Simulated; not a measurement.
**Molecular dynamics, with input and output: SiBr2F2 (part 1 of 2)**

SiBr2F2, SMILES F[Si](F)(Br)Br, computed with RKS r2SCAN/6-31G*.

The geometry comes from this level: PBE0-D4/def2-TZVP. Figures and captions count atoms from 1; the log counts them from 0 in places.

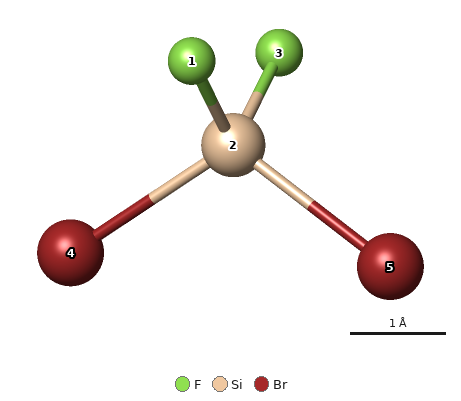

**Figure 1.** The input geometry (ball-and-stick view, seen at a tilt; atoms are numbered from 1 in the order of the input). Bond lengths as drawn: Br–Si 2.17 Å and F–Si 1.57 Å.

### Input file
```yaml
crystal:
  periodic: [false, false, false]
  atoms:
    - {symbol: F, position_ang: [1.354180, -0.946026, -0.143233]}
    - {symbol: Si, position_ang: [0.048932, -0.092011, 0.060367]}
    - {symbol: F, position_ang: [-0.599571, -0.540742, 1.421451]}
    - {symbol: Br, position_ang: [-1.336542, -0.506429, -1.562346]}
    - {symbol: Br, position_ang: [0.582902, 2.011408, 0.182360]}
basis:
  gaussian: {orbitals: "6-31G*"}
hamiltonian: {xc: {name: r2SCAN}}
md: {timestep: 0.5 fs, n_steps: 30, ensemble: nvt_langevin, temperature: 700, initial_velocities: maxwell_boltzmann, friction: 0.01, seed: 592}
```

Run on 4 threads of Arm Neoverse V1, 23 GiB of memory available, shared host.

Launched with:
```bash
dft run in.yaml --threads 4 --pin off --events-out ev --progress --plain --max-ram 10444MiB
```

### Output
```
Functional definition: r2SCAN
  name "r2SCAN"
  cite "Furness, Kaplan, Ning, Perdew & Sun, J. Phys. Chem. Lett. 11, 8208 (2020) doi:10.1021/acs.jpclett.0c02405"
  cite "Furness, Kaplan, Ning, Perdew & Sun, J. Phys. Chem. Lett. 11, 9248 (2020) doi:10.1021/acs.jpclett.0c03077"
  parent r2scan
  parameter k0 = 0.174
  parameter k1 = 0.065
  parameter a1 = 4.9479
  exchange = r2scan_x(k0 = k0, k1 = k1, a1 = a1)
  correlation = r2scan_c
1162 factors; their error is unknown
mean field evaluation 1: about -153386.9124 eV, gradient 3.9e1 eV
mean field evaluation 2: about -153382.4023 eV, gradient 6.7e1 eV
mean field evaluation 4: about -153389.0866 eV, gradient 1.6e0 eV
mean field evaluation 8: about -153389.0875 eV, gradient 1.2e-1 eV
mean field evaluation 16: about -153389.0293 eV, gradient 2.5e-5 eV
mean field -153389.02928881 eV, -5636.9428555454 hartree, gradient 2.5e-5 eV, S^2 0.000000; 0 other end points of the search recorded, 0 dependent functions left out
the calculation of the forces begins
reference -153389.02929849 eV, -5636.9428559011 hartree; 51, 51 occupied and 68, 68 virtual orbitals, 1162 factors
md step     0: t =     0.00 fs  T =   560.0 K  F+E_penalty+E_count = -153389.02928881 eV  E_kin = 0.361928 eV  (26 SCF iters)
these checks for a lower state are left out or cut short: starts, cluster_reference, orbital_swaps, neighbouring_geometries, increment
1162 factors; their error is unknown
mean field -153389.02352921 eV, -5636.9426438841 hartree, gradient 8.4e-6 eV, S^2 0.000000; 0 other end points of the search recorded, 0 dependent functions left out
the calculation of the forces begins
reference -153389.02353889 eV, -5636.9426442396 hartree; 51, 51 occupied and 68, 68 virtual orbitals, 1162 factors
md step     1: t =     0.50 fs  T =   571.2 K  F+E_penalty+E_count = -153389.02352921 eV  E_kin = 0.369169 eV  (29 SCF iters)
[... from here on the SCF iterations and repeated set-up lines of each step are left out, up to the last step ...]
md step     2: t =     1.00 fs  T =   572.2 K  F+E_penalty+E_count = -153389.01610565 eV  E_kin = 0.369821 eV  (29 SCF iters)
md step     3: t =     1.50 fs  T =   521.2 K  F+E_penalty+E_count = -153389.00730954 eV  E_kin = 0.336876 eV  (29 SCF iters)
md step     4: t =     2.00 fs  T =   551.1 K  F+E_penalty+E_count = -153388.99710881 eV  E_kin = 0.356159 eV  (29 SCF iters)
md step     5: t =     2.50 fs  T =   594.1 K  F+E_penalty+E_count = -153388.98511373 eV  E_kin = 0.383987 eV  (30 SCF iters)
md step     6: t =     3.00 fs  T =   611.2 K  F+E_penalty+E_count = -153388.97201605 eV  E_kin = 0.395050 eV  (29 SCF iters)
md step     7: t =     3.50 fs  T =   635.7 K  F+E_penalty+E_count = -153388.95811464 eV  E_kin = 0.410854 eV  (29 SCF iters)
md step     8: t =     4.00 fs  T =   584.6 K  F+E_penalty+E_count = -153388.94407610 eV  E_kin = 0.377846 eV  (29 SCF iters)
md step     9: t =     4.50 fs  T =   550.4 K  F+E_penalty+E_count = -153388.93098415 eV  E_kin = 0.355742 eV  (29 SCF iters)
md step    10: t =     5.00 fs  T =   553.1 K  F+E_penalty+E_count = -153388.91846088 eV  E_kin = 0.357467 eV  (29 SCF iters)
md step    11: t =     5.50 fs  T =   533.1 K  F+E_penalty+E_count = -153388.90601292 eV  E_kin = 0.344556 eV  (29 SCF iters)
md step    12: t =     6.00 fs  T =   520.0 K  F+E_penalty+E_count = -153388.89484925 eV  E_kin = 0.336100 eV  (29 SCF iters)
md step    13: t =     6.50 fs  T =   544.2 K  F+E_penalty+E_count = -153388.88579761 eV  E_kin = 0.351692 eV  (29 SCF iters)
md step    14: t =     7.00 fs  T =   537.0 K  F+E_penalty+E_count = -153388.87843398 eV  E_kin = 0.347059 eV  (29 SCF iters)
md step    15: t =     7.50 fs  T =   573.6 K  F+E_penalty+E_count = -153388.87315284 eV  E_kin = 0.370701 eV  (29 SCF iters)
md step    16: t =     8.00 fs  T =   592.0 K  F+E_penalty+E_count = -153388.86938560 eV  E_kin = 0.382581 eV  (29 SCF iters)
md step    17: t =     8.50 fs  T =   650.7 K  F+E_penalty+E_count = -153388.86709504 eV  E_kin = 0.420537 eV  (28 SCF iters)
md step    18: t =     9.00 fs  T =   598.6 K  F+E_penalty+E_count = -153388.86586560 eV  E_kin = 0.386867 eV  (29 SCF iters)
md step    19: t =     9.50 fs  T =   579.2 K  F+E_penalty+E_count = -153388.86499241 eV  E_kin = 0.374349 eV  (29 SCF iters)
md step    20: t =    10.00 fs  T =   613.6 K  F+E_penalty+E_count = -153388.86524525 eV  E_kin = 0.396543 eV  (29 SCF iters)
md step    21: t =    10.50 fs  T =   643.6 K  F+E_penalty+E_count = -153388.86606281 eV  E_kin = 0.415941 eV  (29 SCF iters)
md step    22: t =    11.00 fs  T =   635.8 K  F+E_penalty+E_count = -153388.86694162 eV  E_kin = 0.410917 eV  (29 SCF iters)
md step    23: t =    11.50 fs  T =   645.3 K  F+E_penalty+E_count = -153388.86776798 eV  E_kin = 0.417028 eV  (29 SCF iters)
md step    24: t =    12.00 fs  T =   651.2 K  F+E_penalty+E_count = -153388.86804777 eV  E_kin = 0.420872 eV  (29 SCF iters)
md step    25: t =    12.50 fs  T =   690.2 K  F+E_penalty+E_count = -153388.86766296 eV  E_kin = 0.446084 eV  (29 SCF iters)
md step    26: t =    13.00 fs  T =   714.0 K  F+E_penalty+E_count = -153388.86601522 eV  E_kin = 0.461443 eV  (29 SCF iters)
md step    27: t =    13.50 fs  T =   728.6 K  F+E_penalty+E_count = -153388.86343144 eV  E_kin = 0.470889 eV  (29 SCF iters)
md step    28: t =    14.00 fs  T =   713.7 K  F+E_penalty+E_count = -153388.85941957 eV  E_kin = 0.461281 eV  (29 SCF iters)
md step    29: t =    14.50 fs  T =   674.8 K  F+E_penalty+E_count = -153388.85374409 eV  E_kin = 0.436141 eV  (29 SCF iters)
these checks for a lower state are left out or cut short: starts, cluster_reference, orbital_swaps, neighbouring_geometries, increment
1162 factors; their error is unknown
mean field -153388.84748382 eV, -5636.9361743352 hartree, gradient 8.4e-6 eV, S^2 0.000000; 0 other end points of the search recorded, 0 dependent functions left out
the calculation of the forces begins
reference -153388.84749343 eV, -5636.9361746883 hartree; 51, 51 occupied and 68, 68 virtual orbitals, 1162 factors
1162 factors; their error is unknown
mean field evaluation 256: about -153388.9057 eV, gradient 1.9e-2 eV
mean field -153388.84748382 eV, -5636.9361743352 hartree, gradient 8.4e-6 eV, S^2 0.000000; 1 other end points of the search recorded, 0 dependent functions left out
the calculation of the forces begins
reference -153388.84749343 eV, -5636.9361746883 hartree; 51, 51 occupied and 68, 68 virtual orbitals, 1162 factors
md step    30: t =    15.00 fs  T =   709.1 K  F+E_penalty+E_count = -153388.84748382 eV  E_kin = 0.458282 eV  (28 SCF iters)
```

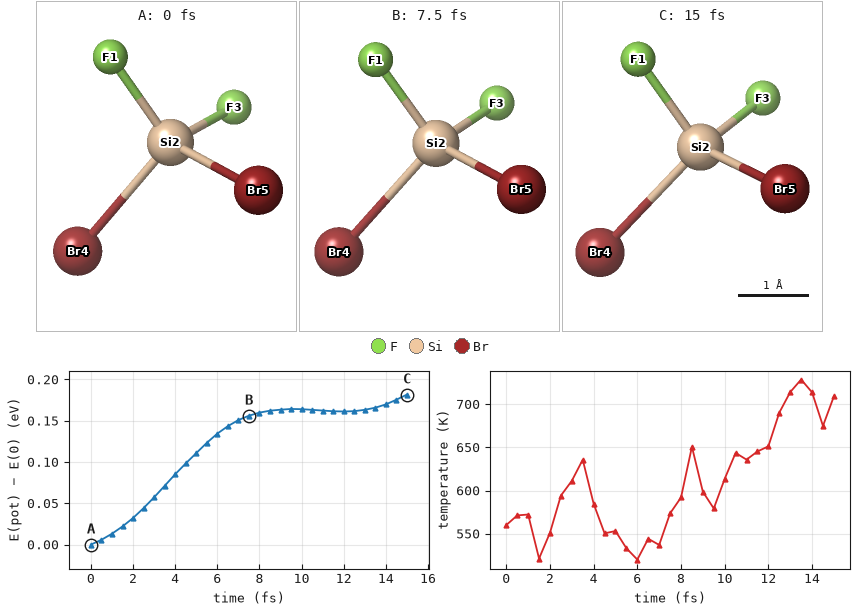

**Figure 2.** Frames of the molecular dynamics (ball-and-stick, seen at a tilt) above the curves, on which the letters mark them. The trajectory kept here has 31 frames over 15 fs. The temperature starts at 560 K, ranges from 520 to 729 K and averages 651 K over the second half. The potential energy ends 0.182 eV above its first value. After an unweighted best fit of the last frame on the first, the root-mean-square displacement is 0.09 Å.

```
Total energy: -153388.84749343 eV, -5636.9361746883 hartree
Atom 0 at     1.292418    -0.943868    -0.166844 Å, force     0.115039     0.233490    -0.432559 eV/Å
Atom 1 at     0.008288    -0.016816     0.059884 Å, force     0.627780    -1.899471    -0.844455 eV/Å
Atom 2 at    -0.424573    -0.552217     1.472762 Å, force    -1.041202    -0.021656     0.747276 eV/Å
Atom 3 at    -1.357686    -0.495167    -1.617348 Å, force     0.110711     0.277357     0.554773 eV/Å
Atom 4 at     0.608064     1.999161     0.225662 Å, force     0.187672     1.410281    -0.025035 eV/Å
Dipole moment:    -0.096256     0.230179    -0.062212 e Å
```

### Trajectory as extended XYZ (Å, eV, eV/Å), 31 frames, from step=0 to step=30
```
5
Properties=species:S:1:pos:R:3:forces:R:3 step=0 time_fs=0.0 energy=-153389.02929 temperature=560.0
F     1.3542   -0.9460   -0.1432    0.5876  -0.3724  -0.1088
Si    0.0489   -0.0920    0.0604   -0.1882   0.3727  -0.3315
F    -0.5996   -0.5407    1.4215   -0.3054  -0.1873   0.6062
Br   -1.3365   -0.5064   -1.5623   -0.1391  -0.0274  -0.1666
Br    0.5829    2.0114    0.1824    0.0451   0.2144   0.0007
5
Properties=species:S:1:pos:R:3:forces:R:3 step=1 time_fs=0.5 energy=-153389.02353 temperature=571.2
F     1.3502   -0.9440   -0.1433    0.6732  -0.4225  -0.1306
Si    0.0476   -0.0904    0.0625   -0.1910   0.4160  -0.5184
F    -0.5934   -0.5406    1.4211   -0.4077  -0.2369   0.7762
Br   -1.3369   -0.5063   -1.5640   -0.1235  -0.0162  -0.1304
Br    0.5833    2.0102    0.1832    0.0489   0.2596   0.0031
5
Properties=species:S:1:pos:R:3:forces:R:3 step=2 time_fs=1.0 energy=-153389.01611 temperature=572.2
F     1.3465   -0.9418   -0.1436    0.7506  -0.4674  -0.1519
Si    0.0463   -0.0887    0.0645   -0.1806   0.4581  -0.7206
F    -0.5870   -0.5404    1.4204   -0.5152  -0.2915   0.9608
Br   -1.3375   -0.5061   -1.5657   -0.1077  -0.0049  -0.0940
Br    0.5837    2.0091    0.1839    0.0529   0.3058   0.0056
5
Properties=species:S:1:pos:R:3:forces:R:3 step=3 time_fs=1.5 energy=-153389.00731 temperature=521.2
F     1.3428   -0.9397   -0.1435    0.8339  -0.5155  -0.1759
Si    0.0450   -0.0869    0.0663   -0.1799   0.5033  -0.9122
F    -0.5808   -0.5404    1.4197   -0.6187  -0.3437   1.1389
Br   -1.3381   -0.5059   -1.5673   -0.0917   0.0063  -0.0586
Br    0.5842    2.0081    0.1847    0.0563   0.3495   0.0077
5
Properties=species:S:1:pos:R:3:forces:R:3 step=4 time_fs=2.0 energy=-153388.99711 temperature=551.1
F     1.3389   -0.9377   -0.1433    0.9301  -0.5709  -0.2026
Si    0.0441   -0.0852    0.0682   -0.1995   0.5566  -1.0985
F    -0.5747   -0.5406    1.4191   -0.7176  -0.3935   1.3116
Br   -1.3388   -0.5057   -1.5690   -0.0723   0.0189  -0.0201
Br    0.5847    2.0074    0.1855    0.0594   0.3890   0.0096
5
Properties=species:S:1:pos:R:3:forces:R:3 step=5 time_fs=2.5 energy=-153388.98511 temperature=594.1
F     1.3349   -0.9356   -0.1434    1.0372  -0.6324  -0.2316
Si    0.0435   -0.0834    0.0701   -0.2327   0.6149  -1.2875
F    -0.5684   -0.5409    1.4184   -0.8163  -0.4442   1.4869
Br   -1.3396   -0.5056   -1.5707   -0.0509   0.0327   0.0207
Br    0.5854    2.0068    0.1864    0.0628   0.4289   0.0115
5
Properties=species:S:1:pos:R:3:forces:R:3 step=6 time_fs=3.0 energy=-153388.97202 temperature=611.2
F     1.3308   -0.9338   -0.1435    1.1511  -0.6973  -0.2634
Si    0.0431   -0.0814    0.0718   -0.2806   0.6677  -1.4590
F    -0.5618   -0.5415    1.4179   -0.9080  -0.4900   1.6484
Br   -1.3404   -0.5054   -1.5723   -0.0299   0.0471   0.0607
Br    0.5862    2.0061    0.1876    0.0674   0.4724   0.0132
5
Properties=species:S:1:pos:R:3:forces:R:3 step=7 time_fs=3.5 energy=-153388.95811 temperature=635.7
F     1.3263   -0.9322   -0.1436    1.2708  -0.7651  -0.2972
Si    0.0427   -0.0793    0.0734   -0.3433   0.7142  -1.6104
F    -0.5554   -0.5422    1.4177   -0.9911  -0.5298   1.7933
Br   -1.3413   -0.5052   -1.5738   -0.0096   0.0619   0.0996
Br    0.5871    2.0053    0.1889    0.0732   0.5187   0.0147
5
Properties=species:S:1:pos:R:3:forces:R:3 step=8 time_fs=4.0 energy=-153388.94408 temperature=584.6
F     1.3218   -0.9310   -0.1438    1.3813  -0.8274  -0.3301
Si    0.0422   -0.0771    0.0747   -0.4010   0.7504  -1.7439
F    -0.5491   -0.5428    1.4178   -1.0669  -0.5655   1.9236
Br   -1.3422   -0.5049   -1.5753    0.0070   0.0757   0.1344
Br    0.5881    2.0043    0.1903    0.0796   0.5668   0.0160
```

Cost: the run behind this (5 atoms in its input) took 87 s (wall time) on 4 threads of Arm Neoverse V1. The machine was shared, so the time is rough. The program was a development build.
